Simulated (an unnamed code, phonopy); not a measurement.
## KCl (Sylvite): static energy against volume, fitted and tested on a withheld row

System: KCl (Sylvite), 1 K and 1 Cl in the cell, space group Fm-3m. From the study “KCl (Sylvite, Fm-3m): thermal expansion from first principles”.

Method: DFT LDA, scalar-relativistic, plane waves, PAW (unnamed code). The cutoff lies under the value recommended for these files.

Results; the value marked ? is withheld:

```
volume (Å³/atom)  static energy (meV/atom)
           28.07                      0.00
          28.493                      0.43
          28.746                      1.20
          29.439                         ?
          30.148                     10.29
          30.875                     17.80
          31.619                     27.10
```

**Question.** Choose a law, fit it, and give the withheld static energy (volume = 29.439 Å³/atom).

**Law.** Energy against volume follows the Birch–Murnaghan form, which is a polynomial in the Eulerian strain: third order, a cubic in t = (V/29.439)^(−2/3) − 1. In symbols, E = c0 + c1 t + c2 t² + c3 t³, with static energy in meV/atom.

**Fit.** Least squares on 6 rows gives c0 = 4.679, c1 = -288.625, c2 = 4324.99 and c3 = 3603.92.

```
volume (Å³/atom)          t  computed     fit  computed − fit
           28.07   0.032255      0.00  -0.010           0.010
          28.493   0.022013      0.43   0.460          -0.030
          28.746   0.016008      1.20   1.182           0.018
          30.148   -0.01574     10.29  10.280           0.010
          30.875  -0.031252     17.80  17.813          -0.013
          31.619  -0.046509     27.10  27.095           0.005
```

The slope vanishes at t = 0.03208, so the minimum lies at V = 29.439 × (1 + t)^(−3/2) = 28.08 Å³/atom. There B = V d²E/dV² = (4/9)(1 + t)² (d²E/dt²) / V = 25.2 GPa.

**Prediction.** At volume = 29.439 Å³/atom, t = 0, so the law predicts 4.679 meV/atom. The computed value is 4.79 meV/atom, 0.111 above the prediction. The row lies between fitted rows, so this is an interpolation. The miss is 6.8 times the rms residual of the fit, 0.016.

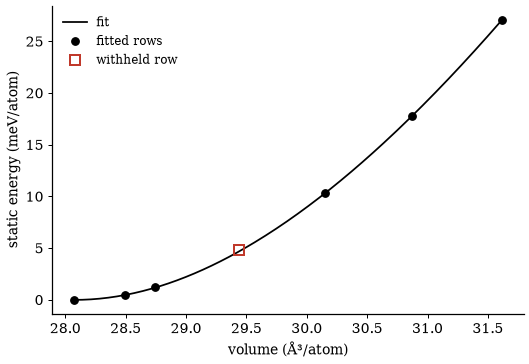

The rows, the fitted law and the withheld row.

Measured cost of this study's runs, whether or not they are used above (unnamed code, LDA, KCl, 2 atoms), all on 4 threads of Arm Neoverse V2, shared host:

| run | k-mesh | cutoff | q-mesh | runs | wall time |
| --- | --- | --- | --- | --- | --- |
| SCF | 6×6×6 | 420 eV | – | 1 | 0.82 s |
| cell relaxation | 6×6×6 | 420 eV | – | 2 | 0.58 to 1.4 s each |
| cell relaxation | 8×8×8 | 420 eV | – | 1 | 1.1 s |
| DFPT phonons and thermal expansion | 8×8×8 | 487.2 eV | 2×2×2 | 1 | 2.3 min |
| DFPT phonons and thermal expansion | 4×4×4 | 487.2 eV | 4×4×4 | 1 | 2.5 min |
| cell relaxation | 8×8×8 | 320 eV | – | 1 | 0.66 s |
| DFPT phonons and thermal expansion | 8×8×8 | 320 eV | 4×4×4 | 1 | 7.3 min |

[Logs are printed without paths, hosts, clocks, repeated set-up lines and the standing remarks that a program may print on its own settings, such as how far it seeks lower states.]

[Hosts, paths, dates, database ids (printed as entryN), source tags and the programs' standing remarks are cut or masked in the printed files.]

[A step with changed settings may run another functional than the one named; its input shows which.]
